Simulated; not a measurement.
# What other settings do to the phonons of Yb (Fm-3m, 1 atom in the cell)

Which inputs matter for the phonons of Yb (Fm-3m, 1 atom in the cell), and which break the run?

Main program and level: unnamed code; DFT PBEsol, scalar-relativistic, plane waves, PAW.

## 1. Set-up

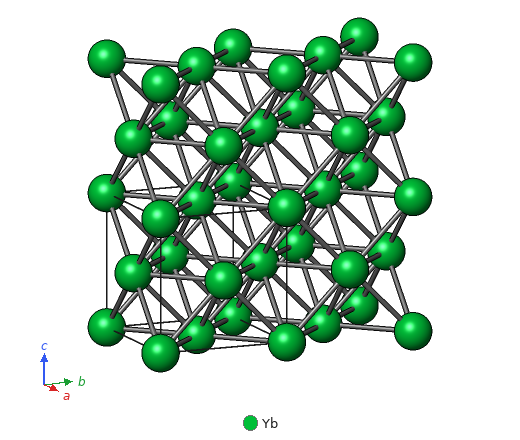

The starting structure, seen slightly off an axis (ytterbium green). 1×2×2 cells are drawn. This picture shows the conventional cell, with its axes. Some periodic images of atoms are drawn too.

## 2. The dispersion

The cell comes from relaxations at this level that are not shown. Stability and thermal properties need the whole zone. Linear response on a 4×4×4 q mesh gives force constants as far as a supercell of that size would.

File input.yaml:

```yaml
crystal:
  lattice:
    - [0.0, 2.5192807239, 2.5192807239]
    - [2.5192807239, 0.0, 2.5192807239]
    - [2.5192807239, 2.5192807239, 0.0]
  atoms:
    - { symbol: Yb, position: [0.0, 0.0, 0.0] }
kpoints:
  mp_grid: { grid: [16, 16, 16] }
hamiltonian:
  xc: pbesol
scf:
  occupations: { method: methfessel_paxton, width: 0.2 }
output:
  eigenvalues: true
phonons:
  method: dfpt
  qmesh: [4, 4, 4]
  temperatures: { t_max: 1000, t_step: 50 }
  qpath:
    path:
      - [[0.0, 0.0, 0.0], [0.5, 0.0, 0.5], [0.625, 0.25, 0.625]]
      - [[0.375, 0.375, 0.75], [0.0, 0.0, 0.0], [0.5, 0.5, 0.5], [0.5, 0.25, 0.75], [0.5, 0.0, 0.5]]
    npoints: 10
```

Run with:

```console
> dft run input.yaml --threads 8 --pin off --max-ram 14336MiB --backend cpu --events-out ev --progress --plain --runs-dir out
```

Numbers of over 12 decimals in the logs are rounded to 6 here.

The log of the run:

```text
Engine: dft, x86_64-unknown-linux-gnu
Pseudopotentials: kind: paw
Pseudopotential: Yb, paw, valence charge 24, recommended cutoff 420 eV (normal), Yb.paw
Functional definition: PBEsol
  exchange = pbesol_x
  correlation = pbesol_c
Crystal: 1 atoms, lattice volume = 31.979 Å³
Basis set: ecut = 420 eV, 609 PW (Γ), exchange–correlation on 48×48×48 points (8 copies of the dense FFT grid, shifted against one another)
Bands: 16, of which v1, the nominal top of the filled ones, is band 12 counted from 1 (11 counted from 0)
Symmetry: 48 space group operations
k-points: 145 of 4096
Non-local potential: Yb, projectors of the file, l = 0: 3, l = 1: 2, l = 2: 2, l = 3: 3
PAW form: soft (Blöchl's): semilocal exchange-correlation on the pseudo side does not see the compensation charge
PAW frozen core: Yb, regenerated for the run's functional, and the local potential with it (the file was generated under x = pbe(κ = 0.804, μ = 0.219515), c = pbe(β = 0.066725))
PAW one-centre angular grid: Yb, 590 points (default); XC on 64 Gauss nodes
Initial density: superposition of atomic densities (chi_scale 0.1, normalization cell)
Initial wavefunctions: pseudopotential atomic-orbital guess
Functional: x = pbesol(κ = 0.804, μ = 0.123457), c = pbesol(β = 0.046)
SCF iter   1: F=—  HF=-13676.465000 eV  |F-HF|=—  |Δ(HF+E_count)|=         —  Δρ=2.83e-2  dr2=1.94e-1  ethr=3.10e-3  ⟨swp⟩=5.1  Hψ=11305  notcnv=0
preconditioner: auto → Kerker (q_TF=auto, 2.601 Å⁻¹)  [metal: Δε(μ)=0.007 eV  Ē_g=10.052 eV  σ=0.200 eV  W_gap=0.03  n_scr=14 (ndim 8)  ℏωp=30.8 eV  f_vac=0.000  D(μ)=7.18/eV (n_scr^D=136)]
SCF iter   2: F=—  HF=-13676.458110 eV  |F-HF|=—  |Δ(HF+E_count)|=   6.89e-3  S|Δr|=    0.00e0  Δρ=1.23e-2  dr2=3.73e-2  ethr=8.07e-4  ⟨swp⟩=2.1  Hψ=4688  notcnv=0
SCF iter   3: F=—  HF=-13676.461443 eV  |F-HF|=—  |Δ(HF+E_count)|=   3.33e-3  S|Δr|=    0.00e0  Δρ=4.72e-3  dr2=6.35e-3  ethr=1.55e-4  ⟨swp⟩=1.9  Hψ=3150  notcnv=0
SCF iter   4: F=—  HF=-13676.460710 eV  |F-HF|=—  |Δ(HF+E_count)|=   7.33e-4  S|Δr|=    0.00e0  Δρ=7.40e-4  dr2=2.12e-4  ethr=2.65e-5  ⟨swp⟩=2.2  Hψ=3991  notcnv=0
SCF iter   5: F=—  HF=-13676.460837 eV  |F-HF|=—  |Δ(HF+E_count)|=   1.26e-4  S|Δr|=    0.00e0  Δρ=5.34e-4  dr2=1.30e-4  ethr=8.82e-7  ⟨swp⟩=2.8  Hψ=3465  notcnv=0
SCF iter   6: F=—  HF=-13676.460825 eV  |F-HF|=—  |Δ(HF+E_count)|=   1.13e-5  S|Δr|=    0.00e0  Δρ=2.25e-4  dr2=1.80e-5  ethr=5.43e-7  ⟨swp⟩=2.0  Hψ=3371  notcnv=0
SCF iter   7: F=—  HF=-13676.460816 eV  |F-HF|=—  |Δ(HF+E_count)|=   9.61e-6  S|Δr|=    0.00e0  Δρ=8.70e-5  dr2=1.24e-6  ethr=7.51e-8  ⟨swp⟩=2.5  Hψ=3565  notcnv=0
SCF iter   8: F=—  HF=-13676.460815 eV  |F-HF|=—  |Δ(HF+E_count)|=   8.34e-7  S|Δr|=    0.00e0  Δρ=2.71e-5  dr2=1.90e-7  ethr=5.16e-9  ⟨swp⟩=2.1  Hψ=4107  notcnv=0
SCF iter   9: F=—  HF=-13676.460815 eV  |F-HF|=—  |Δ(HF+E_count)|=   3.05e-8  S|Δr|=    0.00e0  Δρ=5.55e-6  dr2=7.48e-9  ethr=7.90e-10  ⟨swp⟩=2.0  Hψ=3677  notcnv=0
SCF iter  10: F=—  HF=-13676.460815 eV  |F-HF|=—  |Δ(HF+E_count)|=   1.61e-9  S|Δr|=    0.00e0  Δρ=1.29e-6  dr2=4.94e-10  ethr=3.12e-11  ⟨swp⟩=2.7  Hψ=4371  notcnv=0
SCF iter  11: F=—  HF=-13676.460815 eV  |F-HF|=—  |Δ(HF+E_count)|=  7.64e-11  S|Δr|=    0.00e0  Δρ=3.59e-7  dr2=3.81e-11  ethr=2.06e-12  ⟨swp⟩=2.2  Hψ=3663  notcnv=0
SCF iter  12: F=-13676.460815 eV  HF=-13676.460815 eV  |F-HF|=0.00e0  |Δ(HF+E_count)|=  3.64e-12  S|Δr|=    0.00e0  Δρ=2.36e-8  dr2=1.64e-13  ethr=1.00e-12  ⟨swp⟩=6.7  Hψ=12026  notcnv=0
the search or the solves at the SCF's close seem to have found levels that the self-consistency loop had missed (the run counts 1). By its estimate they hold under 1e-12 electrons; where the run keeps them, the occupations were computed again with them
SCF 1 converged in 12 iterations: F = -13676.460815 eV  dr2 = 1.64e-13
  greatest PAW one-centre occupation: 0.997 electrons in one spin orbital (limit 2), on the Yb atom at site 0 (counted from 0), in its partial waves of l = 0
NSCF: frozen V_eff on 145 k-points
NSCF: frozen V_eff on 349 k-points
DFPT response loops at q = (0, 0, 0) (fractional): preconditioner auto → Kerker (q_TF=auto, 2.601 Å⁻¹) (partly filled bands, converged f_vac=0.000); β = 1.00, the filter's whole step (`scf.mixing.beta` (0.50) is not read by the response loops under this deck's `scf.mixing.preconditioner`; to damp them name `kerker` or `kerker_dos`, under which they read `scf.mixing.beta`, and type it under 1.00, their step now; both keys bind the ground state too); Broyden in place of MSR1
NSCF: frozen V_eff on 4352 k-points
DFPT response loops at q = (0, 0, 0.25) (fractional): mixed as the last ones told, above
NSCF: frozen V_eff on 2196 k-points
DFPT response loops at q = (0, 0, -0.5) (fractional): mixed as the last ones told, above
NSCF: frozen V_eff on 2320 k-points
DFPT response loops at q = (0, 0.25, 0.25) (fractional): mixed as the last ones told, above
NSCF: frozen V_eff on 8192 k-points
DFPT response loops at q = (0, 0.25, -0.5) (fractional): mixed as the last ones told, above
NSCF: frozen V_eff on 4352 k-points
DFPT response loops at q = (0, 0.25, -0.25) (fractional): mixed as the last ones told, above
NSCF: frozen V_eff on 1242 k-points
DFPT response loops at q = (0, -0.5, -0.5) (fractional): mixed as the last ones told, above
NSCF: frozen V_eff on 2320 k-points
DFPT response loops at q = (0.25, -0.5, -0.25) (fractional): mixed as the last ones told, above
SCF converged after 12 iterations
Stability not checked: this state was not tested for a lower state beside it, because cold or Methfessel-Paxton smearing, or corrected tetrahedra, fill the levels in a way that the test cannot read (fill_not_monotonic; see scf.lower_state_search)
Free energy (F): -13676.460815 eV
Harris-Foulkes:  -13676.460815 eV  (|F-HF|=0.00e0)
Internal energy: -13676.569541 eV  (E = F + TS)
E sigma→0 (E₀):  -13676.487996 eV
Entropy (-TS):   0.108726 eV (108.726 meV/atom)
Fermi energy:    11.946299 eV
--- Per-component energies (eV) ---
  E_band       = 34.807421
  E_kinetic    = 356.457411
  E_local      = -6044.085483  (includes V_loc(G=0)·N_el)
  E_nonlocal   = 553.977146
  E_hartree    = 2628.642041
  E_xc         = -162.307077
  E_vxc        = -203.088061  (∫ρ·V_xc dr)
  E_paw        = -7236.712042  (= ΣΔE_a)
  E_vpaw       = 114.262353  (= ΣTr[D̂ρ^β])
  E_aug_tail   = 0.000002  (compensation charges beyond the density's cutoff)
  E_ewald      = -3773.670732
  E_core_change = 1.129194  (= ΣΔE_core)
  E_smearing   = 0.108726  (= −TS)
  E_closure    = 0.000000  (closes the sum)
  Σ components = -13676.460815   (vs F -13676.460815, Δ=0.00e0)
--- Band table (eV; the first three rows and the last of 145) ---
  k-point 0: bands = [... 8 lower, 11.6928, 11.8337, 11.8337, 11.8337, 15.0045, 15.0045, 15.0045, 17.4158]
  k-point 1: bands = [... 8 lower, 11.6955, 11.8267, 11.8267, 11.8339, 14.8692, 15.0599, 15.0599, 17.3464]
  k-point 2: bands = [... 8 lower, 11.7033, 11.8085, 11.8085, 11.8344, 14.5223, 15.1956, 15.1956, 17.2005]
  k-point 144: bands = [... 8 lower, 11.7259, 11.7259, 11.7873, 12.0351, 12.9268, 12.9268, 15.2445, 19.7583]
--- Phonons (Γ-DFPT): 1 representative perturbation + reference (Σ response iterations 3) ---
  ASR residual: 3.171e-6 → 0.000e0 eV/Å²; symmetrization residual: 1.199e-11 eV/Å²
  ASR residual per site (eV/Å²): 3.17e-6
  Γ frequencies (cm⁻¹): 0.00 0.00 0.00
--- Phonons (arbitrary-q DFPT): 8 irreducible q on the 4×4×4 mesh ---
  q = [0.0000, 0.0000, 0.0000] (star 1, of the zone-centre solve; hermiticity 4.72e-7, symmetrization 3.55e-6): 0.00 0.00 0.00
  q = [0.0000, 0.0000, 0.2500] (star 8, 1 solved perturbation on 2176 of 4096 k-point pairs; hermiticity 8.57e-7, symmetrization 4.29e-7): 30.40 30.40 65.25
  q = [0.0000, 0.0000, -0.5000] (star 4, 1 solved perturbation on 1098 of 4096 k-point pairs; hermiticity 4.69e-8, symmetrization 2.35e-8): 46.52 46.52 91.86
  q = [0.0000, 0.2500, 0.2500] (star 6, 2 solved perturbations in 1808 linear systems a pass and spin channel, the states on 1160 of 4096 k-point pairs; hermiticity 3.92e-7, symmetrization 1.96e-7): 50.55 50.55 61.01
  q = [0.0000, 0.2500, -0.5000] (star 24, 2 solved perturbations in 6272 linear systems a pass and spin channel, the states on 4096 of 4096 k-point pairs; hermiticity 4.58e-7, symmetrization 8.24e-8): 60.40 66.18 89.95
  q = [0.0000, 0.2500, -0.2500] (star 12, 2 solved perturbations in 3336 linear systems a pass and spin channel, the states on 2176 of 4096 k-point pairs; hermiticity 3.29e-7, symmetrization 2.23e-7): 42.47 69.40 79.39
  q = [0.0000, -0.5000, -0.5000] (star 3, 2 solved perturbations in 970 linear systems a pass and spin channel, the states on 621 of 4096 k-point pairs; hermiticity 8.86e-8, symmetrization 7.90e-8): 73.79 73.79 98.24
  q = [0.2500, -0.5000, -0.2500] (star 6, 2 solved perturbations in 1749 linear systems a pass and spin channel, the states on 1160 of 4096 k-point pairs; hermiticity 2.09e-7, symmetrization 1.32e-7): 65.23 86.08 86.08
  sum rule: each row above includes the acoustic sum rule's correction from the zone centre's row sums; it moved no ω² by more than (0.07 cm⁻¹)²
  mesh force constants: q→R imaginary residual 0.00e0; ASR residual 3.171e-6 → 0.000e0 eV/Å²; symmetrization residual 1.332e-15 eV/Å²
  interpolated dispersion: 62 rows × 3 modes
  density of states and harmonic sums: on the 24×24×24 q-mesh, interpolated from the force constants of a 4×4×4 supercell (no non-analytic term)
  largest difference from the sums on the solved wave vectors: F 1.58e-2 eV, S 1.98e-5 and C_V 4.02e-6 eV/K
  zero-point energy: 0.012021 eV/cell   skipped modes (ω ≤ 0): 3   left out of the sums: 7.23e-5 of the cell's modes: C_V's classical limit lies that fraction below 3 k_B per atom; for a crystal, a wire or a layer, F and S can be off by more, and a phonons.interpolated_qmesh denser along its periods is the remedy for the sampling
```

Run time: 1.8 min. Hardware: 8 threads of Intel Xeon Platinum 8488C (Sapphire Rapids), shared host; peak memory 5 GiB.

Reading the cycles: dr2 is the Hartree energy of the density residual (eV), the measure of convergence; HF is the Harris–Foulkes estimate of the energy, which meets the free energy F at convergence.

Numbers from this step:

```
volume per atom                                         : 31.98 Å³
gap on the k-mesh                                       : 0 eV
sum-rule residual before enforcement                    : 3.17e-6 eV/Å²
lowest frequency on the path                            : 0 cm⁻¹
highest frequency on the path or at a solved wavevector : 98.24 cm⁻¹
mean frequency                                          : 64.6 cm⁻¹
Debye temperature (second moment)                       : 125 K
logarithmic mean frequency                              : 61.2 cm⁻¹
lowest mode on the q mesh (acoustic modes at Γ apart)   : 30.4 cm⁻¹
zero-point energy per atom                              : 12.02 meV
heat capacity at 300 K                                  : 24.73 J/(mol atoms K)
vibrational entropy at 300 K                            : 55.62 J/(mol atoms K)
```

Frequencies (cm⁻¹) solved at each irreducible wavevector; negative means imaginary. Frequencies by wavevector, by row:

```
q in reciprocal lattice units  star  mode 1  mode 2  mode 3
                        0 0 0     1       0       0       0
                     0 0 0.25     8    30.4    30.4    65.2
                     0 0 -0.5     4    46.5    46.5    91.9
                  0 0.25 0.25     6    50.5    50.5      61
                  0 0.25 -0.5    24    60.4    66.2      90
                 0 0.25 -0.25    12    42.5    69.4    79.4
                  0 -0.5 -0.5     3    73.8    73.8    98.2
              0.25 -0.5 -0.25     6    65.2    86.1    86.1
```

Symmetry leaves 8 wavevectors to solve. The lowest mode among them, the acoustic zeros apart, lies at q = (0, 0, 0.25) and is real, 30.4 cm⁻¹.

## 3. Test: finite displacements in the unit cell alone

The change under test: finite displacements in the unit cell alone. Against the base run the input also has a cap on SCF iterations.

input.yaml, the sections that differ from step 2:

```yaml
scf:
  occupations: { method: methfessel_paxton, width: 0.2 }
  max_iter: 70
phonons:
  method: fd
# crystal, kpoints, hamiltonian, output: as in step 2
```

The log of the run:

```text
Error: invalid value for `phonons.supercell`: required by the finite-displacement method on a deck with neither qmesh nor qpoints — the diagonal repeat sets the real-space truncation of the force constants; set supercell: [n1, n2, n3], or qmesh: [n1, n2, n3] to solve the wavevectors of that mesh each in its own smallest supercell, or method: dfpt for the supercell-free response
```

It took 0.02 s on 8 threads; peak memory 0.044 GiB.

The program refused the input before any cycle.

The program's message: “Error: invalid value for `phonons.supercell`: required by the finite-displacement method on a deck with neither qmesh nor qpoints — the diagonal repeat sets the real-space truncation of the force cons …”

The fault put into the input: finite displacements without a supercell.

(Part 1 of 2 ends here.)

[Logs are printed without paths, hosts, clocks, repeated set-up lines and the standing remarks that a program may print on its own settings, such as how far it seeks lower states.]

[Hosts, paths, dates, database ids (printed as entryN), source tags and the programs' standing remarks are cut or masked in the printed files.]
